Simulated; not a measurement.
# GaP (F-43m) under biaxial strain in the (111) plane

Wanted: the shifts of the zone-centre modes of GaP (F-43m) with strain.

Calculated with an electronic-structure code; DFT PBE, scalar-relativistic, plane waves, PAW; PAW set soft_1.

### Step 1. Set-up

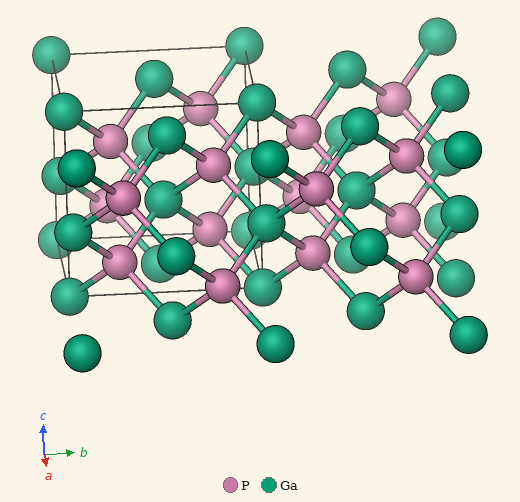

The starting structure, seen slightly off an axis (phosphorus pink, gallium teal). 2×2×1 cells are drawn. This picture shows the conventional cell, with its axes. Bonds to atoms that aren't drawn are left out. Some periodic images of atoms are drawn too.

### Step 2. Relaxation

Harmonic phonons are second derivatives at a point where the forces vanish, and they are wanted at zero stress, so atoms and cell are relaxed first.

input.yaml

```yaml
crystal:
  lattice:
    - [0.0, 2.72525, 2.72525]
    - [2.72525, 0.0, 2.72525]
    - [2.72525, 2.72525, 0.0]
  atoms:
    - { symbol: P, position: [0.75, 0.75, 0.75] }
    - { symbol: Ga, position: [0.0, 0.0, 0.0] }
kpoints:
  mp_grid: { grid: [8, 8, 8] }
hamiltonian:
  xc: pbe
  pseudopotentials: { kind: paw, paw: { folder: soft_1 } }
scf:
  occupations: { method: gaussian, width: 0.02 }
output:
  forces: true
  stress: true
  eigenvalues: true
  write_density: true
  write_potential: true
  elf: true
  volumetric_format: npy
relax:
  adjacent_minimum: "off"
  f_tol: 0.005
  max_steps: 80
  cell: { stress_tol: 0.05 }
```

On the command line:

```bash
> dft run input.yaml --threads 4 --pin off --max-ram 10240MiB --backend cpu --events-out ev --progress --plain --runs-dir out
```

Numbers of over 12 decimals in the logs are rounded to 6 here.

The program printed:

```text
Engine: dft, aarch64-unknown-linux-gnu
Pseudopotentials: kind: paw
Pseudopotential: P, paw, valence charge 5, recommended cutoff 420 eV (normal), soft_1/P.paw
Pseudopotential: Ga, paw, valence charge 13, recommended cutoff 420 eV (normal), soft_1/Ga.paw
Functional definition: PBE
  parameter kappa = 0.804
  parameter beta = 0.066725
  exchange = pbe_x(kappa = kappa, mu = beta*pi^2/3)
  correlation = pbe_c(beta = beta)
Crystal: 2 atoms, lattice volume = 40.481 Å³
Basis set: ecut = 420 eV, 749 PW (Γ), exchange–correlation on 54×54×54 points (8 copies of the dense FFT grid, shifted against one another)
Bands: 13, of which v1, the nominal top of the filled ones, is band 9 counted from 1 (8 counted from 0)
Symmetry: 24 space group operations
Space group: F-43m (ITA 216), of the structure as read, at distance tolerance 3.4e-5 Å
k-points: 29 of 512 (time reversal used)
Non-local potential: P, projectors of the file, l = 0: 2, l = 1: 2, l = 2: 1
Non-local potential: Ga, projectors of the file, l = 0: 2, l = 1: 2, l = 2: 3, l = 3: 1
PAW form: soft (Blöchl's): semilocal exchange-correlation on the pseudo side does not see the compensation charge
PAW one-centre angular grid: P, 110 points (default); XC on 64 Gauss nodes
PAW one-centre angular grid: Ga, 590 points (default); XC on 64 Gauss nodes
Initial density: superposition of atomic densities (chi_scale 0.1, normalization cell, long waves kept (reshape's long-wave potential 0.00 eV rms))
Initial wavefunctions: pseudopotential atomic-orbital guess
Functional: x = pbe(κ = 0.804, μ = 0.219515), c = pbe(β = 0.066725)
SCF iter   1: F=—  HF=-4539.700814 eV  |F-HF|=—  |Δ(HF+E_count)|=         —  Δρ=4.64e-2  dr2=7.02e-1  ethr=3.10e-3  ⟨swp⟩=6.3  Hψ=2614  notcnv=0
preconditioner: auto → none  [insulator: Δε(μ)=1.933 eV  Ē_g=15.339 eV  σ=0.020 eV  W_gap=1.00  n_scr=14 (ndim 8)  ℏωp=24.8 eV  f_vac=0.000  D(μ)=0.00/eV (n_scr^D=0)  ε∞_Penn≈3.6]
SCF iter   2: F=—  HF=-4539.559817 eV  |F-HF|=—  |Δ(HF+E_count)|=   1.41e-1  Δρ=2.17e-2  dr2=1.03e-1  ethr=3.10e-3  ⟨swp⟩=2.2  Hψ=763  notcnv=0
SCF iter   3: F=—  HF=-4539.556476 eV  |F-HF|=—  |Δ(HF+E_count)|=   3.34e-3  Δρ=5.67e-3  dr2=1.24e-2  ethr=5.70e-4  ⟨swp⟩=3.0  Hψ=755  notcnv=0
SCF iter   4: F=—  HF=-4539.553279 eV  |F-HF|=—  |Δ(HF+E_count)|=   3.20e-3  Δρ=2.21e-3  dr2=8.03e-4  ethr=6.91e-5  ⟨swp⟩=2.7  Hψ=782  notcnv=0
SCF iter   5: F=—  HF=-4539.552873 eV  |F-HF|=—  |Δ(HF+E_count)|=   4.06e-4  Δρ=4.58e-4  dr2=3.42e-5  ethr=4.46e-6  ⟨swp⟩=2.0  Hψ=748  notcnv=0
SCF iter   6: F=—  HF=-4539.552887 eV  |F-HF|=—  |Δ(HF+E_count)|=   1.42e-5  Δρ=4.03e-5  dr2=2.95e-7  ethr=1.90e-7  ⟨swp⟩=2.7  Hψ=605  notcnv=0
SCF iter   7: F=-4539.552887 eV  HF=-4539.552887 eV  |F-HF|=1.67e-8  |Δ(HF+E_count)|=   8.55e-8  Δρ=5.34e-6  dr2=8.82e-9  ethr=5.56e-10  ⟨swp⟩=11.0  Hψ=3000  notcnv=0
SCF 1 converged in 7 iterations: F = -4539.552887 eV  dr2 = 8.82e-9
  greatest PAW one-centre occupation: 0.994 electrons in one spin orbital (limit 2), on the Ga atom at site 1 (counted from 0), in its partial waves of l = 2
relax step   1: F+E_penalty+E_count = -4539.55288699 eV  Δ(F+E_penalty+E_count) = +0.000e0 eV  max|allowed force component| = 1.399e-16 eV/Å  Δτ_max = 0.0000 Å  P = +2.528 GPa  Ω = 40.481 Å³  (7 SCF iters, dr2 threshold 1.00e-7 eV, accepted)
Crystal: 2 atoms, lattice volume = 41.340 Å³
Basis set: ecut = 420 eV, 869 PW (Γ), exchange–correlation on 54×54×54 points (8 copies of the dense FFT grid, shifted against one another)
Initial density: handed on by an earlier stage of this run
Initial wavefunctions: those handed on with the density
iter 1 solved again at ethr=3.11e-6 eV; its pass at ethr=3.10e-3 eV (dr2=5.59e-4 eV) is discarded
SCF iter   1: F=—  HF=-4539.561560 eV  |F-HF|=—  |Δ(HF+E_count)|=         —  Δρ=1.05e-3  dr2=6.25e-4  ethr=3.11e-6  ⟨swp⟩=2.0  Hψ=2832  notcnv=0
preconditioner: auto → none  [insulator: Δε(μ)=1.604 eV  Ē_g=15.413 eV  σ=0.020 eV  W_gap=1.00  n_scr=14 (ndim 8)  ℏωp=24.5 eV  f_vac=0.013  D(μ)=0.00/eV (n_scr^D=0)  ε∞_Penn≈3.5]
SCF iter   2: F=—  HF=-4539.561460 eV  |F-HF|=—  |Δ(HF+E_count)|=   1.00e-4  Δρ=4.11e-4  dr2=7.23e-5  ethr=3.11e-6  ⟨swp⟩=2.0  Hψ=476  notcnv=0
SCF iter   3: F=—  HF=-4539.561467 eV  |F-HF|=—  |Δ(HF+E_count)|=   6.93e-6  Δρ=1.28e-4  dr2=6.97e-6  ethr=4.02e-7  ⟨swp⟩=2.6  Hψ=568  notcnv=0
SCF iter   4: F=—  HF=-4539.561469 eV  |F-HF|=—  |Δ(HF+E_count)|=   2.41e-6  Δρ=4.34e-5  dr2=5.23e-7  ethr=3.87e-8  ⟨swp⟩=2.0  Hψ=638  notcnv=0
SCF iter   5: F=-4539.561469 eV  HF=-4539.561469 eV  |F-HF|=8.36e-8  |Δ(HF+E_count)|=   6.78e-8  Δρ=1.50e-5  dr2=6.29e-8  ethr=1.11e-9  ⟨swp⟩=11.5  Hψ=3196  notcnv=0
SCF 2 converged in 5 iterations: F = -4539.561469 eV  dr2 = 6.29e-8
relax step   2: F+E_penalty+E_count = -4539.56146938 eV  Δ(F+E_penalty+E_count) = -8.582e-3 eV  max|allowed force component| = 5.378e-17 eV/Å  Δτ_max = 0.0000 Å  P = +0.760 GPa  Ω = 41.340 Å³  energy of the carried Pulay correction = -1.458e-4 eV  (5 SCF iters, dr2 threshold 2.00e-7 eV, accepted)
Crystal: 2 atoms, lattice volume = 41.721 Å³
iter 1 solved again at ethr=5.87e-7 eV; its pass at ethr=3.10e-3 eV (dr2=1.06e-4 eV) is discarded
SCF iter   1: F=—  HF=-4539.562367 eV  |F-HF|=—  |Δ(HF+E_count)|=         —  Δρ=4.53e-4  dr2=1.17e-4  ethr=5.87e-7  ⟨swp⟩=2.7  Hψ=2758  notcnv=0
preconditioner: auto → none  [insulator: Δε(μ)=1.581 eV  Ē_g=15.376 eV  σ=0.020 eV  W_gap=1.00  n_scr=14 (ndim 8)  ℏωp=24.4 eV  f_vac=0.011  D(μ)=0.00/eV (n_scr^D=0)  ε∞_Penn≈3.5]
SCF iter   2: F=—  HF=-4539.562345 eV  |F-HF|=—  |Δ(HF+E_count)|=   2.20e-5  Δρ=1.80e-4  dr2=1.39e-5  ethr=5.87e-7  ⟨swp⟩=2.0  Hψ=476  notcnv=0
SCF iter   3: F=—  HF=-4539.562348 eV  |F-HF|=—  |Δ(HF+E_count)|=   3.20e-6  Δρ=5.51e-5  dr2=1.33e-6  ethr=7.73e-8  ⟨swp⟩=2.4  Hψ=533  notcnv=0
SCF iter   4: F=-4539.562348 eV  HF=-4539.562349 eV  |F-HF|=9.69e-8  |Δ(HF+E_count)|=   6.20e-7  Δρ=1.75e-5  dr2=8.69e-8  ethr=1.11e-9  ⟨swp⟩=12.1  Hψ=3270  notcnv=0
SCF 3 converged in 4 iterations: F = -4539.562348 eV  dr2 = 8.69e-8
relax step   3: F+E_penalty+E_count = -4539.56234841 eV  Δ(F+E_penalty+E_count) = -8.790e-4 eV  max|allowed force component| = 4.510e-17 eV/Å  Δτ_max = 0.0000 Å  P = +0.039 GPa  Ω = 41.721 Å³  energy of the carried Pulay correction = -2.094e-4 eV  (4 SCF iters, dr2 threshold 2.00e-7 eV, accepted)
Initial wavefunctions: pseudopotential atomic-orbital guess (no wavefunctions were taken with the density)
iter 1 solved again at ethr=1.24e-6 eV; its pass at ethr=3.10e-3 eV (dr2=2.24e-4 eV) is discarded
SCF iter   1: F=—  HF=-4539.561802 eV  |F-HF|=—  |Δ(HF+E_count)|=         —  Δρ=2.83e-4  dr2=7.97e-7  ethr=1.24e-6  ⟨swp⟩=2.8  Hψ=3583  notcnv=0
eigensolver tolerance schedule: the retry pair's looser diagonalisation over-reported the residual by 279.95 of it (diagonalisation noise at 0.13 of the residual, at the tolerance the schedule requests for it); recorded, not acted on — ethr = c·dr2/N_el stays at c = 1.0e-1
preconditioner: auto → none  [insulator: Δε(μ)=1.582 eV  Ē_g=15.378 eV  σ=0.020 eV  W_gap=1.00  n_scr=14 (ndim 8)  ℏωp=24.4 eV  f_vac=0.011  D(μ)=0.00/eV (n_scr^D=0)  ε∞_Penn≈3.5]
SCF iter   2: F=—  HF=-4539.562372 eV  |F-HF|=—  |Δ(HF+E_count)|=   5.70e-4  Δρ=1.46e-4  dr2=4.53e-7  ethr=4.43e-9  ⟨swp⟩=2.5  Hψ=658  notcnv=0
SCF iter   3: F=—  HF=-4539.562530 eV  |F-HF|=—  |Δ(HF+E_count)|=   1.58e-4  Δρ=5.25e-5  dr2=5.39e-8  ethr=2.52e-9  ⟨swp⟩=2.0  Hψ=617  notcnv=0
SCF iter   4: F=—  HF=-4539.562554 eV  |F-HF|=—  |Δ(HF+E_count)|=   2.42e-5  Δρ=3.29e-6  dr2=1.28e-9  ethr=2.99e-10  ⟨swp⟩=2.0  Hψ=638  notcnv=0
SCF iter   5: F=—  HF=-4539.562554 eV  |F-HF|=—  |Δ(HF+E_count)|=   6.85e-8  Δρ=4.48e-7  dr2=6.80e-11  ethr=7.14e-12  ⟨swp⟩=2.0  Hψ=630  notcnv=0
SCF iter   6: F=-4539.562554 eV  HF=-4539.562554 eV  |F-HF|=1.23e-10  |Δ(HF+E_count)|=  1.24e-10  Δρ=1.80e-7  dr2=9.47e-12  ethr=1.00e-12  ⟨swp⟩=7.2  Hψ=1860  notcnv=0
SCF 4 converged in 6 iterations: F = -4539.562554 eV  dr2 = 9.47e-12
relax step   4: F+E_penalty+E_count = -4539.56255431 eV  Δ(F+E_penalty+E_count) = -2.059e-4 eV  max|allowed force component| = 6.303e-17 eV/Å  Δτ_max = 0.0000 Å  P = +0.039 GPa  Ω = 41.721 Å³  stress off target by 3.93e-2 GPa  SCF on the basis re-selected at this cell (its energy is not comparable with the rows above)  (6 SCF iters)
basis re-selected at this cell: Δ(F+E_penalty+E_count) = -2.059e-4 eV, ΔP = +0.000 GPa vs the last step (what re-selecting the basis moved, of the pressure what is left beyond the Pulay correction that the steps carried, after the strain that the cell walked since its last selection, with what the two solves' SCF thresholds leave and, on support functions, any second-order correction that the steps lacked; it is no m [...]
SCF converged after 6 iterations
Free energy (F): -4539.562554 eV
Harris-Foulkes:  -4539.562554 eV  (|F-HF|=1.23e-10)
Internal energy: -4539.562554 eV  (E = F + TS)
E sigma→0 (E₀):  -4539.562554 eV
Fermi energy:    7.489109 eV
--- Per-component energies (eV) ---
  E_band       = -63.934520
  E_kinetic    = 179.906204
  E_local      = -1695.860175  (includes V_loc(G=0)·N_el)
  E_nonlocal   = -60.228231
  E_hartree    = 1022.272569
  E_xc         = -135.916168
  E_vxc        = -116.597841  (∫ρ·V_xc dr)
  E_paw        = -2550.224697  (= ΣΔE_a)
  E_vpaw       = -415.699399  (= ΣTr[D̂ρ^β])
  E_aug_tail   = -0.000248  (compensation charges beyond the density's cutoff)
  E_ewald      = -1299.511809
  E_smearing   = -0.000000  (= −TS)
  E_closure    = 0.000000  (closes the sum)
  Σ components = -4539.562554   (vs F -4539.562554, Δ=0.00e0)
--- Forces (eV/Å), atoms counted from 1 ---
  atom   1  P      0.00000000    -0.00000000    -0.00000000
  atom   2  Ga    -0.00000000    -0.00000000    -0.00000000
  max |Σ_I F_I| component: 1.14e-16 eV/Å
--- Stress (GPa, compression-positive) ---
        0.039301       0.000000       0.000000
        0.000000       0.039301       0.000000
        0.000000       0.000000       0.039301
  P = ⅓ Tr σ = 0.0393 GPa (0.393 kbar)
--- Band table (eV; the first three rows and the last of 29) ---
  k-point 0: bands = [... 5 lower, -5.5706, 6.6981, 6.6981, 6.6981, 8.2799, 10.5906, 10.5906, 10.5906]
  k-point 1: bands = [... 5 lower, -5.3760, 5.0737, 6.4793, 6.4793, 8.9831, 10.9267, 10.9267, 11.1017]
  k-point 2: bands = [... 5 lower, -4.8252, 2.8889, 6.0637, 6.0637, 8.7509, 11.4228, 11.4228, 12.8929]
  k-point 28: bands = [... 5 lower, -2.6606, 0.2806, 3.2642, 3.4218, 11.3924, 11.4301, 12.7121, 12.8497]
--- Relaxed structure (3 steps of the walk, 3 accepted, 1 SCFs on fresh bases) ---
  F+E_penalty+E_count = -4539.56255431 eV   max|allowed force component| = 6.303e-17 eV/Å   (the final SCF, on the basis selected at the relaxed cell)
  cell:  # Å, volume = 41.7206 Å³
    - [0, 2.752792, 2.752792]
    - [2.752792, 0, 2.752792]
    - [2.752792, 2.752792, 0]
  atoms:
    - { symbol: P, position: [0.750000, 0.750000, 0.750000] }
    - { symbol: Ga, position: [0, 0, 0] }
```

Run time: 2.6 s. Hardware: 4 threads of Arm Neoverse V1, shared host; peak memory 0.32 GiB; 9.1 s of CPU time.

Relaxation path:

```
step  energy less that of the first step (eV)  largest force component (eV/Å)  pressure (GPa)  volume (Å³)
   1                                   0.0000                          0.0000            2.53        40.48
   2                                  -0.0086                          0.0000            0.76        41.34
   3                                  -0.0095                          0.0000            0.04        41.72
  4*                                  -0.0097                          0.0000            0.04        41.72
```

Relaxation steps marked * repeat the geometry before them on a plane-wave basis chosen anew for their cell, so energy and pressure can jump there.

The run keeps the 24 symmetry operations that it works with, so distortions that break them were not tested.

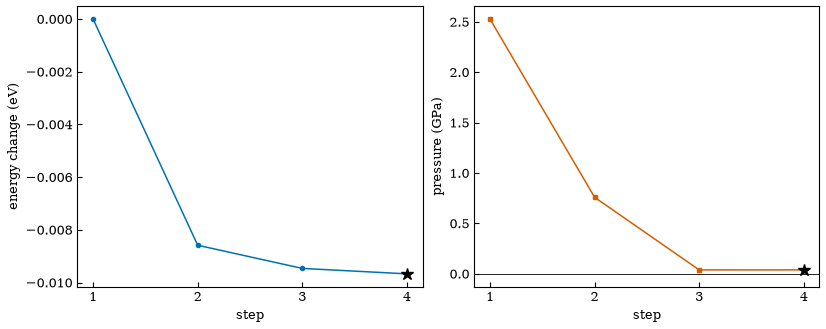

Energy and pressure along the relaxation. Stars mark steps on a basis chosen anew.

```
conventional cell, symmetrised  before  after  change
                         a (Å)   5.451  5.506  +1.0 %
                         b (Å)   5.451  5.506  +1.0 %
                         c (Å)   5.451  5.506  +1.0 %
              volume (Å³/atom)   20.24  20.86  +3.1 %
```

Final coordinates:

```cif
data_structure
_symmetry_space_group_name_H-M 'P 1'
_symmetry_Int_Tables_number 1
_cell_length_a 3.8930
_cell_length_b 3.8930
_cell_length_c 3.8930
_cell_angle_alpha 60.000
_cell_angle_beta 60.000
_cell_angle_gamma 60.000
_cell_volume 41.72
loop_
_atom_site_label
_atom_site_type_symbol
_atom_site_fract_x
_atom_site_fract_y
_atom_site_fract_z
_atom_site_occupancy
P1 P 0.75000 0.75000 0.75000 1
Ga2 Ga 0.00000 0.00000 0.00000 1
```

This step gave:

* pressure: 0.03930 GPa
* gap on the k-mesh: 1.582 eV
* volume per atom: 20.86 Å³

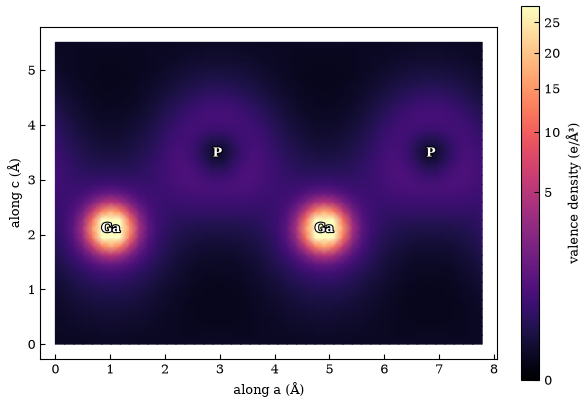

Valence density in the ac plane of a cell with a along [110], b along [-110] and c along [001] of the cube at fractional y = 0.000, with atoms of P and Ga within 0.2 Å of it. It is the smooth field of the valence electrons, not physical close to the nuclei. The map starts off the cell's origin, so that atoms lie inside it. The colour scale is stretched toward low values.

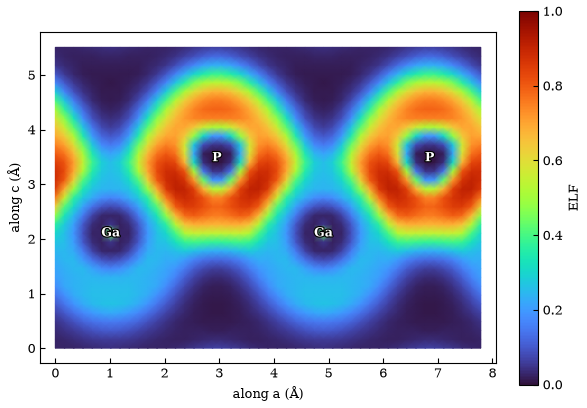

ELF in the ac plane of a cell with a along [110], b along [-110] and c along [001] of the cube at fractional y = 0.000, with atoms of P and Ga within 0.2 Å of it. It is the smooth field of the valence electrons, not physical close to the nuclei. The map starts off the cell's origin, so that atoms lie inside it.

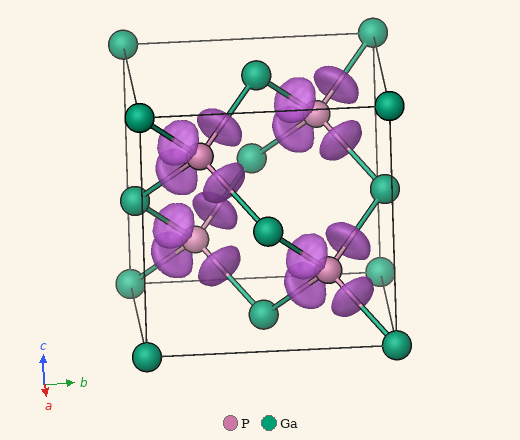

Surface of ELF = 0.83. Bonds to atoms that aren't drawn are left out.

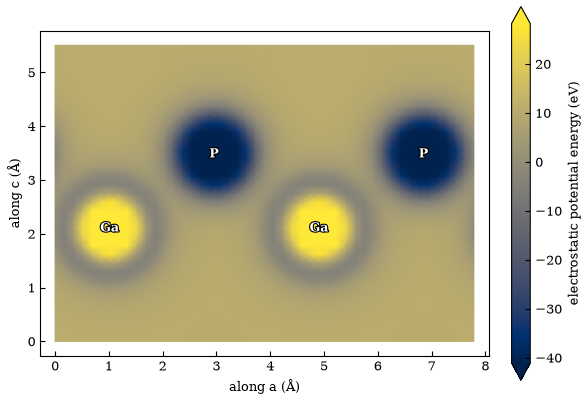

Electrostatic potential energy in the ac plane of a cell with a along [110], b along [-110] and c along [001] of the cube at fractional y = 0.000, with atoms of P and Ga within 0.2 Å of it. With pseudopotentials it is smooth inside the atoms' cores, unlike the true potential. The map starts off the cell's origin, so that atoms lie inside it.

In this step the volume went from 20.24 to 20.86 Å³/atom.

### Step 3. Tight relaxation

A first tight relaxation and response on 8×8×8 k points, not shown, drew a warning on the mesh, so the tight relaxation is repeated on 12×12×12 points.

input.yaml

```yaml
crystal:
  lattice:
    - [0.0, 2.7532599317, 2.7532599317]
    - [2.7532599317, 0.0, 2.7532599317]
    - [2.7532599317, 2.7532599317, 0.0]
  atoms:
    - { symbol: P, position: [0.75, 0.75, 0.75] }
    - { symbol: Ga, position: [0.0, 0.0, 0.0] }
kpoints:
  mp_grid: { grid: [12, 12, 12] }
hamiltonian:
  xc: pbe
  pseudopotentials: { kind: paw, paw: { folder: soft_1 } }
scf:
  occupations: { method: fixed }
output:
  forces: true
  stress: true
  eigenvalues: true
relax:
  adjacent_minimum: "off"
  f_tol: 0.001
  max_steps: 60
  cell: { stress_tol: 0.01 }
```

The program printed:

```text
[...]
Crystal: 2 atoms, lattice volume = 41.742 Å³
Basis set: ecut = 420 eV, 869 PW (Γ), exchange–correlation on 54×54×54 points (8 copies of the dense FFT grid, shifted against one another)
Bands: 13, of which v1, the nominal top of the filled ones, is band 9 counted from 1 (8 counted from 0)
Symmetry: 24 space group operations
[...]
k-points: 72 of 1728 (time reversal used)
[...]
k-point 71: bands = [... 5 lower, -2.6672, 0.2760, 3.2593, 3.4170, 11.3851, 11.4205, 12.7038, 12.8426]
--- Relaxed structure (1 steps of the walk, 1 accepted, 1 SCFs on fresh bases) ---
[...]
cell:  # Å, volume = 41.7418 Å³
    - [0.0, 2.7532599317, 2.7532599317]
    - [2.7532599317, 0.0, 2.7532599317]
    - [2.7532599317, 2.7532599317, 0.0]
  atoms:
    - { symbol: P, position: [0.750000, 0.750000, 0.750000] }
    - { symbol: Ga, position: [0.0, 0.0, 0.0] }
[key lines of the parts left out:]
SCF converged after 7 iterations
Free energy (F): -4539.564940 eV
Fermi energy:    6.690326 eV
P = ⅓ Tr σ = 0.0065 GPa (0.065 kbar)
```

Elapsed: 2.9 s, on 4 threads; peak memory 0.36 GiB; 11 s of CPU time.

Little changed from the start: no atom moved by 0.005 Å and no cell edge by 0.1 %.

Numbers from this step:

```yaml
pressure: 0.006546 GPa
gap_on_the_k_mesh: 1.578 eV
volume_per_atom: 20.87 Å³
```

The forces vanish by symmetry and the pressure is 0.007 GPa, within the tolerances set. The cell now holds 20.87 Å³/atom.

(Part 1 of 3 ends here.)

[Logs are printed without paths, hosts, clocks, repeated set-up lines and the standing remarks that a program may print on its own settings, such as how far it seeks lower states.]

[Hosts, paths, dates, database ids (printed as entryN), source tags and the programs' standing remarks are cut or masked in the printed files.]
